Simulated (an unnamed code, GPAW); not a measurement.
# Locating the muon in CsCaF3

Positive muons stop in CsCaF3. The zero-field polarisation below is simulated for a site relaxed by PBE, from the dipoles of the nearest spin-1/2 nuclei alone.

Zero field, powder, muon with the nuclei of the cluster table alone, static positions. Muon polarisation, P(t) against time:

| time (μs) | muon polarisation, P(t) |
| --- | --- |
| 0 | 1 |
| 1 | 0.140 |
| 2 | 0.684 |
| 3 | 0.280 |
| 4 | 0.289 |
| 5 | 0.584 |
| 6 | 0.180 |
| 7 | 0.741 |
| 8 | 0.234 |
| 9 | 0.581 |
| 10 | 0.328 |
| 11 | 0.491 |
| 12 | 0.459 |
| 13 | 0.601 |
| 14 | 0.400 |
| 15 | 0.446 |

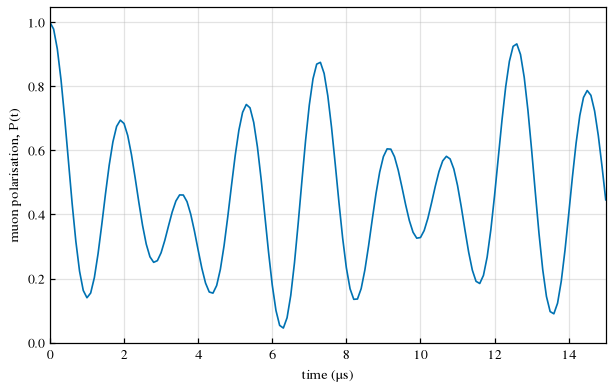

Muon polarisation, P(t) against time.

**Question.** Which nuclei are coupled to the muon, and how far away are they?

The cluster is ¹⁹F at 1.15 Å and ¹⁹F at 1.15 Å. The muon's nearest atoms: F 1.15 Å, F 1.15 Å, Ca 2.27 Å, Cs 2.75 Å. Other geometries may fit nearly as well.

Measured cost of this study's runs, whether or not they are used above (Cs4Ca4HF12, 21 atoms, k-mesh 2×2×2), on shared hosts:

| program | run | level | charge | cutoff | hardware | runs | wall time |
| --- | --- | --- | --- | --- | --- | --- | --- |
| unnamed code | relaxation of atoms | PBE | +1 | 420 eV | 4 threads of Arm Neoverse V2 | 2 | 30 to 44 s each |
| unnamed code | relaxation of atoms | PBE, spin-polarised | 0 | 420 eV | 4 threads of Arm Neoverse V2 | 2 | 41 s to 2.3 min each |

[Hosts, paths, dates, database ids (printed as entryN), source tags and the programs' standing remarks are cut or masked in the printed files.]
